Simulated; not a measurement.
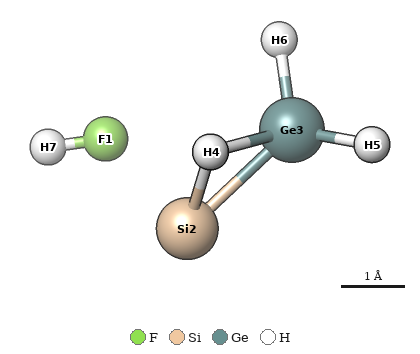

**Figure 1.** The structure (ball-and-stick view, seen at a tilt; atoms are numbered from 1 in the order of the input). Sticks mark near contacts.

# GeSiH4F (charge +1): single-point calculation

GeSiH4F, charge +1, computed with RKS PBE-D4/def2-TZVPP.

The geometry comes from this level: PBE0-D4/def2-TZVP.

The program's output
```
Functional definition: PBE
  name "PBE"
  cite "Perdew, Burke & Ernzerhof, Phys. Rev. Lett. 77, 3865 (1996) doi:10.1103/PhysRevLett.77.3865"
  parent pbe
  parameter kappa = 0.804
  parameter beta = 0.06672455060314922
  exchange = pbe_x(kappa = kappa, mu = beta*pi^2/3)
  correlation = pbe_c(beta = beta)
1038 factors; their error is unknown
mean field evaluation 1: about -67145.4687 eV, gradient 8.0e1 eV
mean field evaluation 2: about -67009.7888 eV, gradient 2.4e2 eV
mean field evaluation 4: about -67154.0009 eV, gradient 1.8e1 eV
mean field evaluation 8: about -67154.9409 eV, gradient 1.6e-1 eV
mean field evaluation 16: about -67154.9108 eV, gradient 4.6e-4 eV
mean field -67154.91079911 eV, -2467.8974526337 hartree, gradient 3.9e-5 eV, S^2 0.000000; 0 other end points of the search recorded, 0 dependent functions left out
reference -67154.91083644 eV, -2467.8974540056 hartree; 29, 29 occupied and 148, 148 virtual orbitals, 1038 factors
Total energy: -67155.02376775 eV, -2467.9016041549 hartree
```

This output came from the following input.

Input
```yaml
crystal:
  periodic: [false, false, false]
  atoms:
    - {symbol: F, position_ang: [-1.432385, -1.297878, 1.619674]}
    - {symbol: Si, position_ang: [-1.410727, -1.199941, -0.521384]}
    - {symbol: Ge, position_ang: [-0.220816, 0.786566, -0.293840]}
    - {symbol: H, position_ang: [0.250169, -1.028017, -0.334814]}
    - {symbol: H, position_ang: [0.494993, 1.319227, -1.540805]}
    - {symbol: H, position_ang: [0.324213, 1.346430, 1.024623]}
    - {symbol: H, position_ang: [-1.713019, -2.072020, 2.064415]}
basis:
  gaussian: {orbitals: def2-TZVPP}
total_charge: 1
hamiltonian: {xc: pbe, dispersion: d4}
```

Launch command:
```bash
dft run in.yaml --threads 2 --pin off --events-out ev --progress --plain --max-ram 4352MiB
```

Summary

| quantity | value |
| --- | --- |
| outcome | converged |
| total energy | −67155.0238 eV |
| mean-field energy | −67154.9108 eV |
| dispersion energy | −0.1129 eV |
| SCF solution under orbital rotations | stable |
| hardware | 2 threads of Arm Neoverse N1, 23 GiB of memory available, shared host |
| wall time | 3.3 s (CPU time 6.2 s) |
| peak memory | 0.19 GiB |
